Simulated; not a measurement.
# Mg on the Ga site in GaP: how the atoms around it move

Mg on the Ga site in GaP, a crystal with space group F4̄3m: charge state +1, in a supercell of 54 atoms. The atoms were relaxed with r²SCAN.

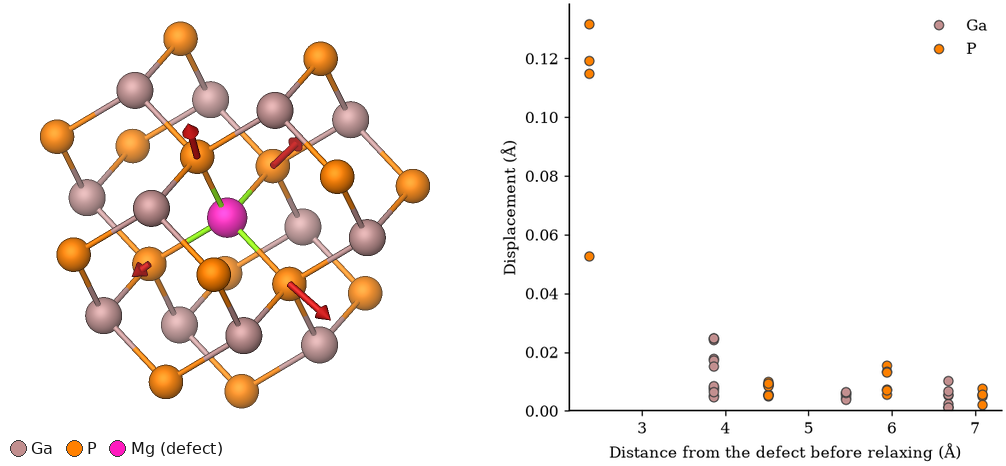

Left: the surroundings of the defect before relaxing, with arrows 11 times as long as the displacements. Right: how far each other atom moves.

The nearest neighbours of the Mg atom are four P. Their distance from it grows from 2.36 to 2.46 Å on average. The largest displacement of another atom is 0.13 Å; beyond 5.8 Å, half the shortest distance between a defect and its periodic image, no atom moves by more than 0.02 Å.

Measured cost: 13 min on 8 threads of Arm Neoverse V1, shared host (relaxation of atoms, r2SCAN, MgGa26P27, 54 atoms, charge +1, k-mesh 2×2×2, cutoff 500 eV).
